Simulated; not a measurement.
# Geometry relaxation, with input and output: Si

System: Si (Fd-3m, 2 atoms in the cell).
Method: DFT PBEsol, scalar-relativistic, plane waves, PAW, no spin polarisation.

The structure derives from a Materials Project entry. Figures and captions count atoms from 1; the log counts them from 0 in places.

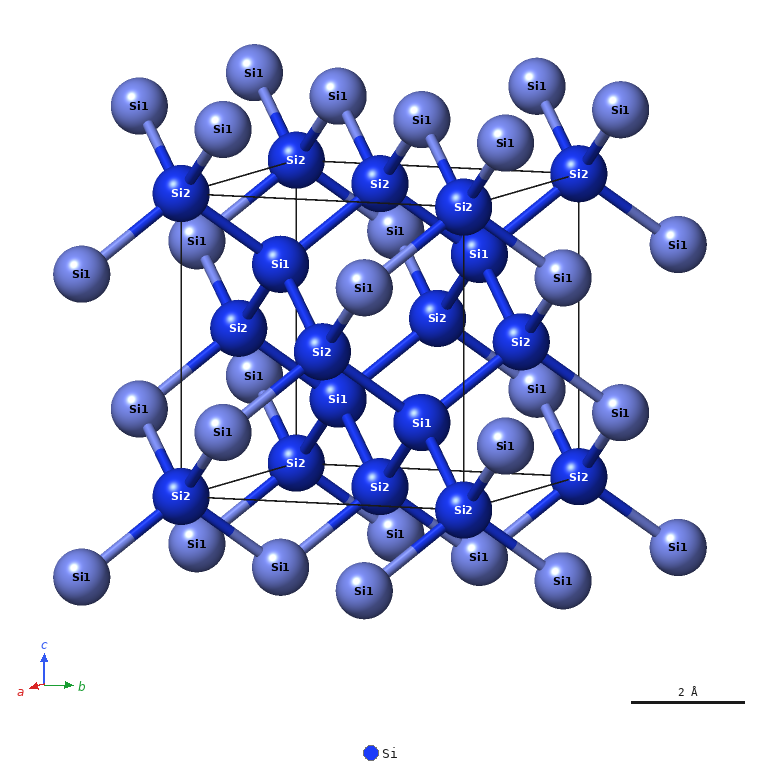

Figure 1. The structure as given in the input (ball-and-stick view of the cell 4 times as large as that of the calculation, set on its symmetry axes, seen slightly off an axis; neighbours outside the cell are drawn fainter; atoms are numbered from 1 in the order of the input). An atom can appear more than once, as a periodic image. Near neighbours in the periodic cell (some may lie outside the picture): Si has 4 Si at 2.35 Å.

Input file
```yaml
crystal:
  lattice:
    - [0.0, 2.7169170452, 2.7169170452]
    - [2.7169170452, 0.0, 2.7169170452]
    - [2.7169170452, 2.7169170452, 0.0]
  atoms:
    - { symbol: Si, position: [0.25, 0.25, 0.25] }
    - { symbol: Si, position: [0.0, 0.0, 0.0] }
basis:
  ecutwfc: 420
kpoints:
  mp_grid: { grid: [10, 10, 10] }
hamiltonian:
  xc: pbesol
scf:
  occupations: { method: gaussian, width: 0.02 }
output:
  forces: true
  stress: true
  eigenvalues: true
  write_density: true
  write_potential: true
  elf: true
  volumetric_format: npy
relax:
  adjacent_minimum: "off"
  f_tol: 0.005
  max_steps: 80
  cell: { stress_tol: 0.05 }
```

Hardware: 8 threads of Arm Neoverse V1, 24 GiB of memory available, shared host.

Launched with:
```bash
dft run input.yaml --threads 8 --pin off --max-ram 16384MiB --backend cpu --events-out ev --progress --plain --runs-dir out
```

Log
```
Engine: dft, aarch64-unknown-linux-gnu
Pseudopotentials: kind: paw
Pseudopotential: Si, paw, valence charge 4, recommended cutoff 420 eV (normal), Si.paw
Functional definition: PBEsol
  exchange = pbesol_x
  correlation = pbesol_c
Crystal: 2 atoms, lattice volume = 40.111 Å³
Basis set: ecut = 420 eV, 749 PW (Γ), exchange–correlation on 54×54×54 points (8 copies of the dense FFT grid, shifted against one another)
Bands: 8, of which v1, the nominal top of the filled ones, is band 4 counted from 1 (3 counted from 0)
Symmetry: 48 space group operations
Space group: Fd-3m (ITA 227), of the structure as read, at distance tolerance 3.4e-5 Å
k-points: 47 of 1000
Non-local potential: Si, projectors of the file, l = 0: 2, l = 1: 2, l = 2: 2
PAW form: soft (Blöchl's): semilocal exchange-correlation on the pseudo side does not see the compensation charge
PAW frozen core: Si, regenerated for the run's functional, and the local potential with it (the file was generated under x = pbe(κ = 0.804, μ = 0.2195149727645171), c = pbe(β = 0.06672455060314922))
PAW one-centre angular grid: Si, 110 points (default); XC on 64 Gauss nodes
Initial density: superposition of atomic densities (neutral atoms: chi_scale 0, normalization atom), corrected by the library's trained network
Initial wavefunctions: pseudopotential atomic-orbital guess
Functional: x = pbesol(κ = 0.804, μ = 0.12345679012345678), c = pbesol(β = 0.046)
SCF iter   1: F=—  HF=-1242.984767 eV  |F-HF|=—  |Δ(HF+E_count)|=         —  Δρ=2.91e-3  dr2=3.80e-3  ethr=1.77e-3  ⟨swp⟩=6.3  Hψ=3402  notcnv=0
preconditioner: auto → none  [insulator: Δε(μ)=0.452 eV  Ē_g=9.414 eV  σ=0.020 eV  W_gap=1.00  n_scr=8 (ndim 8)  ℏωp=16.6 eV  f_vac=0.000  D(μ)=0.00/eV (n_scr^D=0)  ε∞_Penn≈4.1]
SCF iter   2: F=—  HF=-1242.984335 eV  |F-HF|=—  |Δ(HF+E_count)|=   4.32e-4  Δρ=1.10e-3  dr2=4.54e-4  ethr=4.75e-5  ⟨swp⟩=2.6  Hψ=980  notcnv=0
SCF iter   3: F=—  HF=-1242.984314 eV  |F-HF|=—  |Δ(HF+E_count)|=   2.05e-5  Δρ=1.81e-4  dr2=8.06e-6  ethr=5.67e-6  ⟨swp⟩=2.0  Hψ=564  notcnv=0
SCF iter   4: F=—  HF=-1242.984323 eV  |F-HF|=—  |Δ(HF+E_count)|=   9.21e-6  Δρ=1.81e-5  dr2=1.01e-7  ethr=1.01e-7  ⟨swp⟩=2.0  Hψ=535  notcnv=0
iter 5 did not close the SCF: its close was put off for the readings that it lacked (scf_convergence_deferred on its scf_iter line)
SCF iter   5: F=-1242.984323 eV  HF=-1242.984323 eV  |F-HF|=3.66e-10  |Δ(HF+E_count)|=   1.94e-8  Δρ=5.13e-6  dr2=5.89e-9  ethr=1.26e-9  ⟨swp⟩=1.8  Hψ=494  notcnv=0
SCF iter   6: F=-1242.984323 eV  HF=-1242.984323 eV  |F-HF|=1.71e-11  |Δ(HF+E_count)|=  8.47e-10  Δρ=4.71e-7  dr2=5.60e-11  ethr=7.36e-11  ⟨swp⟩=5.0  Hψ=1770  notcnv=0
SCF 1 converged in 6 iterations: F = -1242.984323 eV  dr2 = 5.60e-11
  greatest PAW one-centre occupation: 0.637 electrons in one spin orbital (limit 2), on the Si atom at site 1 (counted from 0), in its partial waves of l = 0
relax step   1: F+E_penalty+E_count = -1242.98432329 eV  Δ(F+E_penalty+E_count) = +0.000e0 eV  max|allowed force component| = 2.891e-18 eV/Å  Δτ_max = 0.0000 Å  P = -0.008 GPa  Ω = 40.111 Å³  (6 SCF iters, dr2 threshold 1.00e-7 eV, accepted)
Initial density: handed on by an earlier stage of this run
Initial wavefunctions: pseudopotential atomic-orbital guess (no wavefunctions were taken with the density)
iter 1 solved again at ethr=8.78e-8 eV; its pass at ethr=3.10e-3 eV (dr2=7.02e-6 eV) is discarded
SCF iter   1: F=—  HF=-1242.984316 eV  |F-HF|=—  |Δ(HF+E_count)|=         —  Δρ=9.25e-7  dr2=1.94e-10  ethr=8.78e-8  ⟨swp⟩=2.9  Hψ=4575  notcnv=0
eigensolver tolerance schedule: the retry pair's looser diagonalisation over-reported the residual by 36134.62 of it (diagonalisation noise at an unbounded share of the residual, at the tolerance the schedule requests for it); recorded, not acted on — ethr = c·dr2/N_el stays at c = 1.0e-1
preconditioner: auto → none  [insulator: Δε(μ)=0.474 eV  Ē_g=9.421 eV  σ=0.020 eV  W_gap=1.00  n_scr=8 (ndim 8)  ℏωp=16.6 eV  f_vac=0.000  D(μ)=0.00/eV (n_scr^D=0)  ε∞_Penn≈4.1]
SCF iter   2: F=—  HF=-1242.984323 eV  |F-HF|=—  |Δ(HF+E_count)|=   7.52e-6  Δρ=9.06e-8  dr2=1.59e-12  ethr=1.00e-12  ⟨swp⟩=4.9  Hψ=2227  notcnv=0
SCF iter   3: F=-1242.984323 eV  HF=-1242.984323 eV  |F-HF|=2.27e-13  |Δ(HF+E_count)|=  6.82e-13  Δρ=4.71e-8  dr2=3.20e-13  ethr=1.00e-12  ⟨swp⟩=3.0  Hψ=1316  notcnv=0
SCF 2 converged in 3 iterations: F = -1242.984323 eV  dr2 = 3.20e-13
relax step   2: F+E_penalty+E_count = -1242.98432329 eV  Δ(F+E_penalty+E_count) = -3.411e-12 eV  max|allowed force component| = 2.197e-17 eV/Å  Δτ_max = 0.0000 Å  P = -0.008 GPa  Ω = 40.111 Å³  stress off target by 8.32e-3 GPa  SCF on the basis re-selected at this cell (its energy is not comparable with the rows above)  (3 SCF iters)
```

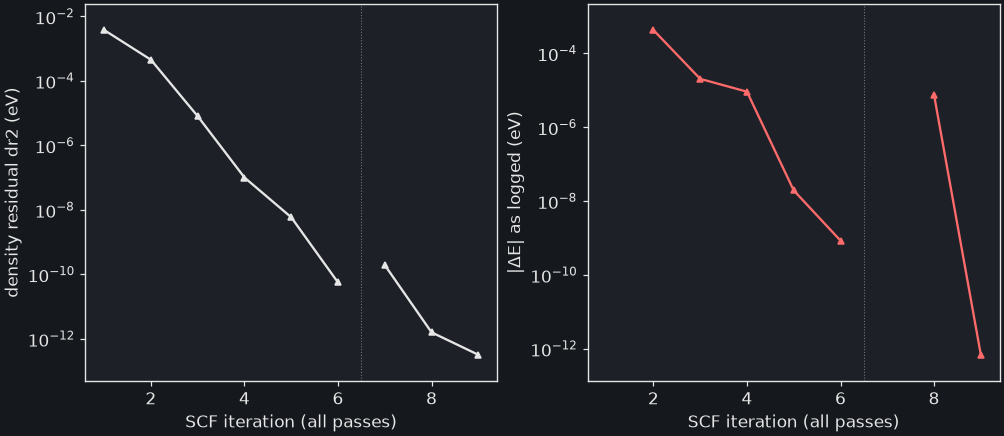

Figure 2. Convergence of the self-consistent field: density residual dr2 and size of the energy change against the SCF iteration. The dotted lines part the SCF passes of the relaxation: geometry steps, rejected trials and re-solves on a re-selected basis. The passes take 6 and 3 iterations.

```
basis re-selected at this cell: Δ(F+E_penalty+E_count) = -3.411e-12 eV, ΔP = -0.000 GPa vs the last step (what re-selecting the basis moved, of the pressure what is left beyond the Pulay correction that the steps carried, after the strain that the cell walked since its last selection, with what the two solves' SCF thresholds leave and, on support functions, any second-order correction that the steps lacked; it is no measure of the basis error at this ecutwfc). This SCF's stress stands 8.32e-3 GPa from its target on what of the cell is left free (relax.cell.stress_tol is 5.00e-2 GPa) and its largest allowed force component is 2.20e-17 eV/Å (relax.f_tol is 5.00e-3 eV/Å): within both
SCF converged after 3 iterations
Free energy (F): -1242.984323 eV
Harris-Foulkes:  -1242.984323 eV  (|F-HF|=2.27e-13)
Internal energy: -1242.984323 eV  (E = F + TS)
E sigma→0 (E₀):  -1242.984323 eV
Fermi energy:    6.400649 eV
--- Per-component energies (eV) ---
  E_band       = 8.667156
  E_kinetic    = 80.522052
  E_local      = -54.710627  (includes V_loc(G=0)·N_el)
  E_nonlocal   = 52.104868
  E_hartree    = 14.652766
  E_xc         = -109.326645
  E_vxc        = -93.620216  (∫ρ·V_xc dr)
  E_paw        = -997.889868  (= ΣΔE_a)
  E_vpaw       = -4.934460  (= ΣTr[D̂ρ^β])
  E_aug_tail   = 0.000012  (compensation charges beyond the density's cutoff)
  E_ewald      = -228.400001
  E_core_change = 0.063121  (= ΣΔE_core)
  E_smearing   = -0.000000  (= −TS)
  E_closure    = -0.000000  (closes the sum)
  Σ components = -1242.984323   (vs F -1242.984323, Δ=0.00e0)
--- Forces (eV/Å), atoms counted from 1 ---
  atom   1  Si     0.00000000     0.00000000    -0.00000000
  atom   2  Si     0.00000000    -0.00000000    -0.00000000
  max |Σ_I F_I| component: 2.78e-17 eV/Å
--- Stress (GPa, compression-positive) ---
       -0.008317       0.000000      -0.000000
        0.000000      -0.008317      -0.000000
        0.000000       0.000000      -0.008317
  P = ⅓ Tr σ = -0.0083 GPa (-0.083 kbar)
--- Band table (eV; the first three rows and the last of 47) ---
  k-point 0: bands = ["-5.8124", "6.1638", "6.1638", "6.1638", "8.6830", "8.6830", "8.6830", "9.4546"]
  k-point 1: bands = ["-5.6812", "5.0072", "5.9632", "5.9632", "8.6799", "8.9771", "8.9771", "10.3861"]
  k-point 2: bands = ["-5.2938", "3.1368", "5.5805", "5.5805", "8.3122", "9.4842", "9.4842", "12.1361"]
  k-point 46: bands = ["-1.5085", "-1.5085", "2.3466", "2.3466", "9.5078", "9.5078", "12.0190", "12.0190"]
--- Relaxed structure (1 steps of the walk, 1 accepted, 1 SCFs on fresh bases) ---
  F+E_penalty+E_count = -1242.98432329 eV   max|allowed force component| = 2.197e-17 eV/Å   (the final SCF, on the basis selected at the relaxed cell)
  cell:  # Å, volume = 40.1106 Å³
    - [0.0, 2.7169170452, 2.7169170452]
    - [2.7169170452, 0.0, 2.7169170452]
    - [2.7169170452, 2.7169170452, 0.0]
  atoms:
    - { symbol: Si, position: [0.25, 0.25, 0.25] }
    - { symbol: Si, position: [0.0, 0.0, 0.0] }
```

Trajectory as extended XYZ (Å, eV, eV/Å), 2 frames, from step=1 to step=2
```
2
Lattice="0.0000 2.7169 2.7169 2.7169 0.0000 2.7169 2.7169 2.7169 0.0000" Properties=species:S:1:pos:R:3:forces:R:3 step=1 energy=-1242.98432 pressure_GPa=-0.01
Si    1.3585    1.3585    1.3585    0.0000   0.0000   0.0000
Si    0.0000    0.0000    0.0000    0.0000   0.0000   0.0000
2
Lattice="0.0000 2.7169 2.7169 2.7169 0.0000 2.7169 2.7169 2.7169 0.0000" Properties=species:S:1:pos:R:3:forces:R:3 step=2 energy=-1242.98432 pressure_GPa=-0.01
Si    1.3585    1.3585    1.3585    0.0000   0.0000   0.0000
Si    0.0000    0.0000    0.0000    0.0000   0.0000   0.0000
```

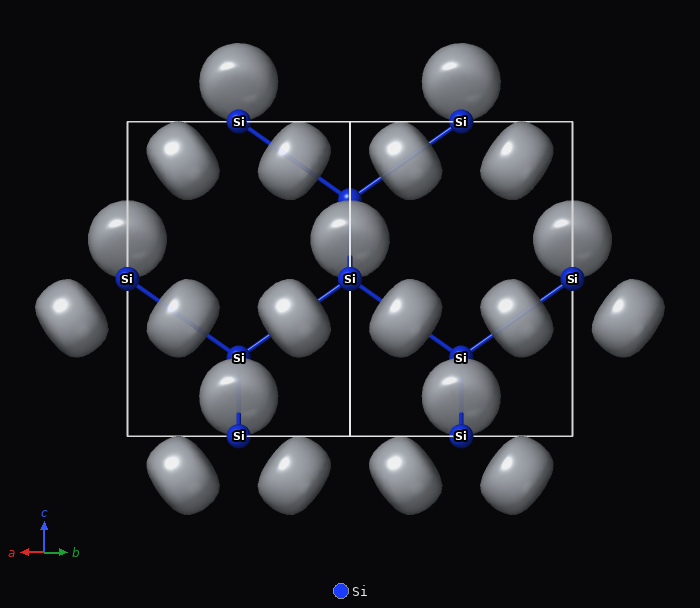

Figure 3. Isosurface of the electron localisation function at 0.8 (grey), seen along [110]. Core shells and regions of very low density are left out. Sticks mark near contacts. The outline is the cell set on symmetry axes. The ELF exceeds this value in 16 regions between bonded Si–Si atoms (shared pairs), counted in one cell of 8 atoms. In a PAW calculation such maps are meaningful between the atoms, not at the nuclei.

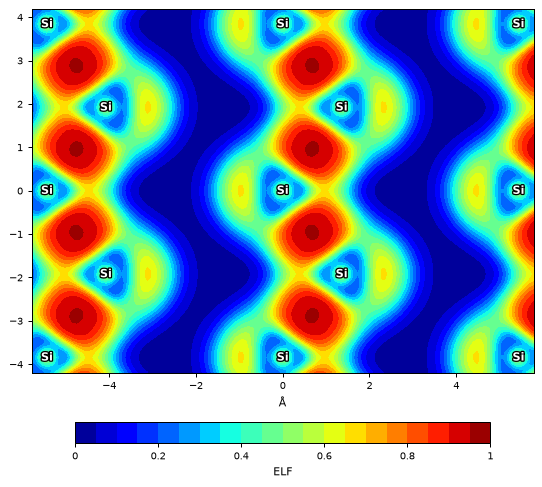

Figure 4. ELF on the (011) plane of the conventional cell.

Results in brief

- outcome: converged
- space group (tolerance 0.01 Å): Fd-3m (227)
- electrons treated: 8
- free energy: −1242.9843 eV
- Fermi energy: 6.401 eV
- gap on the k-point mesh: 0.47 eV
- pressure: −0.01 GPa
- final volume: 40.11 Å³
- largest force (length of the vector) at the end: under 0.001 eV/Å
- final cell: a = 3.842 Å, b = 3.842 Å, c = 3.842 Å, α = 60.00°, β = 60.00°, γ = 60.00°
- wall time: 0.74 s (CPU time 3.6 s)
- peak memory: 0.31 GiB
